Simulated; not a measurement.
# Optical spectrum of MgI2, level by level, part 2 of 2

Settings are changed, step by step, from a base run on MgI2.

DFT, PBE, plane-wave PAW, default files, scalar-relativistic, independent-particle optical response without local fields.

So far. Step 5 (Hybrid HSE06): Against “PBE on a coarse mesh, 6×6×1”: The static polarisability goes from 2.04 to 1.62 Å and the least direct gap goes from 3.99 to 5.01 eV, at 137 times that run's time. Step 6 (Spin-orbit coupling): The static polarisability goes from 2.12 to 2.14 Å, the least direct gap goes from 4.00 to 3.65 eV, the onset goes from 4.00 to 3.65 eV and the strongest peak goes from 7.31 to 7.00 eV, at 11 times the base run's time.

In doubt: masses and optical values from hybrid runs of this build are listed as unsure, which bears on optical spectra.

**8. Settings drawn wide**

A setting or two is moved away from the usual value to see whether the spectrum cares.

This step: DFT, RPBE, plane-wave PAW, default files, scalar-relativistic, independent-particle optical response without local fields.

File input.yaml:

```yaml
crystal:
  lattice:
    - [4.2000923368, 0.0, 0.0]
    - [-2.1000461684, 3.6373866619, 0.0]
    - [0.0, 0.0, 18.35]
  atoms:
    - { symbol: I, position: [0.0, 0.0, 0.5913148473] }
    - { symbol: I, position: [0.6666666667, 0.3333333333, 0.4086851527] }
    - { symbol: Mg, position: [0.3333333333, 0.6666666667, 0.5] }
  symmetry: { detect: false }
kpoints:
  mp_grid: { grid: [7, 7, 1] }
scf:
  occupations: { method: fixed }
hamiltonian:
  xc: rpbe
  pseudopotentials: { kind: paw }
output:
  optics:
    e_range: [0, 12]
    de: 0.05
    sigma: 0.05
    nscf_kmesh: { grid: [15, 15, 1] }
    bands: { spectra_wanted_up_to: 12 }
```

Launch:

```
$ dft run input.yaml --threads 4 --pin off --max-ram 8192MiB --backend cpu --events-out ev --progress --plain --runs-dir out
```

Numbers of over 12 decimals in the logs are rounded to 6 here.

The log of the run:

```text
[...]
Crystal: 3 atoms, lattice volume = 280.340 Å³
Basis set: ecut = 420 eV, 5407 PW (Γ)
Bands: 27, of which v1, the nominal top of the filled ones, is band 22 counted from 1 (21 counted from 0)
[...]
k-points: 25 of 49 (time reversal used)
[...]
SCF 1 converged in 10 iterations: F = -16973.929642 eV  dr2 = 3.20e-12
[...]
SCF converged after 10 iterations
Free energy (F): -16973.929642 eV
[...]
Fermi energy:    -2.281456 eV
[...]
(head of the table of spectra)
# eps_inf(xx yy zz) = 2.400734 2.400738 2.250000
# eps_inf_bands = all
# eps_inf_summed_bands(xx yy zz) = 2.365955 2.365958 2.215470
# eps_inf_completed(xx yy zz) = 2.400734 2.400738 2.250000
# k_sum = mesh_cells
# eps2_relative_error = 0.0017
# eps_inf_relative_error = 0.0039
# f_sum_n_eff(xx yy zz) = 17.545744 17.545748 17.557105 of n_electrons = 44.000000
# f_sum_n_eff_momentum_only(xx yy zz) = 13.768918 13.768933 13.744538
# n_bands = 58
# n_bands_set_by = photon_energy
# valid_up_to_ev = 16.491132
# evaluated_top_ev = 93.700000
# all_electron_strengths = true
# band_completion = completed
# lanczos_steps = 9
# wanted_up_to_ev = 12.000000
# change_inside_cells = 0.0007 (estimated)
```

Elapsed: 2.3 min, on 4 threads of Arm Neoverse V2, shared host; peak memory 2.8 GiB.

This step gave:

```
static polarisability along x                         : 2.045 Å
onset (0.5 % absorbance, or the direct gap if higher) : 4.125 eV
strongest absorbance peak                             : 7.365 eV
peak absorbance                                       : 23.02 %
least direct gap on the mesh                          : 4.125 eV
bands summed                                          : 58
spectra valid up to                                   : 16.49 eV
program's estimate of the k-sum error in Im epsilon   : 0.17 %
electrons in the f-sum                                : 17.55
```

The absorbance of the free sheet has structure finer than the step of the table below, so its rows give means over 1 eV, whole bins alone (the curve runs from 0 to 12 eV). Peaks (eV: height): base run 5.3: 17.9, 5.9: 21.2, 6.5: 17.7, 7.3: 22.8, 8.0: 18.2; settings drawn wide 5.4: 18.1, 6.0: 20.2, 6.5: 18.0, 7.3: 22.9, 8.1: 19.1, 10.2: 8.42.

The runs together. Table of absorbance of the free sheet by photon energy; means over each step:

```csv
photon energy (eV),base run (%),settings drawn wide (%)
3,0,0
4,1.41,0.998
5,10.2,9.20
6,14.6,13.9
7,17.7,17.9
8,14.7,15.3
9,7.69,8.05
10,6.73,6.86
11,5.61,5.83
```

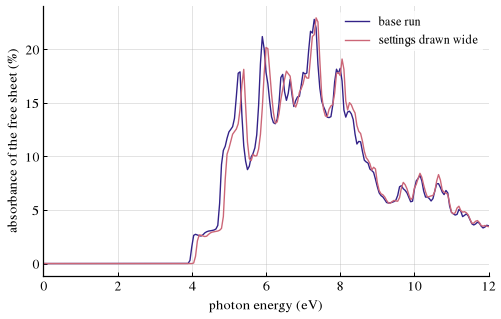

Absorbance of the free sheet, plotted against photon energy.

The static polarisability goes from 2.12 to 2.05 Å, the least direct gap goes from 4.00 to 4.13 eV, the onset goes from 4.00 to 4.13 eV and the strongest peak goes from 7.31 to 7.37 eV, at 4.9 times the base run's time.

**9. The ladder**

Missteps, static runs and runs along another axis are left out of this table.

Times are for 4 threads of Arm Neoverse V2, shared host. The runs compared:

```csv
no.,run,static polarisability along x (Å),least direct gap on the mesh (eV),time,memory (GiB)
1,spectrum,2.118,3.996,28 s,1.1
2,"PBE on a coarse mesh, 6×6×1 (k not converged)",2.035,3.992,2.6 s,0.48
3,hybrid HSE06 (k not converged),1.621,5.014,5.9 min,2.0
4,spin-orbit coupling,2.139,3.649,5.2 min,2.5
5,settings drawn wide,2.045,4.125,2.3 min,2.8
```

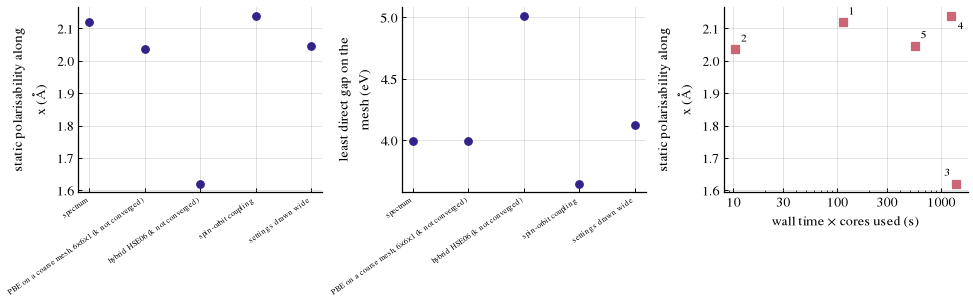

The series as plots; the last panel sets the first result against cost, with the runs numbered as in the table.

**10. What came out**

| Quantity | Value |
| --- | --- |
| static polarisability along x | 2.12 Å |
| onset (0.5 % absorbance, or the direct gap if higher) | 4.00 eV |
| strongest absorbance peak | 7.31 eV |
| peak absorbance | 22.8 % |

**Reading.** The static polarisability, missteps apart, moves most in “hybrid HSE06, against PBE on a coarse mesh, 6×6×1” (-20 %), “PBE on a coarse mesh, 6×6×1” (-4 %) and “settings drawn wide” (-3 %). It changes by under 1 % in “spin-orbit coupling”. In the base run the highest peak of the absorbance is 22.8 % of normally incident light, at 7.31 eV (E ∥ x, up to 12 eV). Across the runs of step 9 the static polarisability along x runs from 1.62 Å (hybrid HSE06 (k not converged)) to 2.14 Å (spin-orbit coupling), while the wall time spans a factor of 137. Excitons and phonon-assisted transitions are missing, and so are local fields; PBE gaps are as a rule too small, which pulls the onset down and the polarisability up. In the base run ε includes the program's bounded estimate of what the bands above those summed add. Spin-orbit coupling is left out of the base run although heavy atoms are present. In the base run the cell is 18.4 Å high, and the in-plane polarisability is (ε − 1) times that height over 4π; a run in another cell uses its own height.

[Logs are printed without paths, hosts, clocks, repeated set-up lines and the standing remarks that a program may print on its own settings, such as how far it seeks lower states.]

[Hosts, paths, dates, database ids (printed as entryN), source tags and the programs' standing remarks are cut or masked in the printed files.]
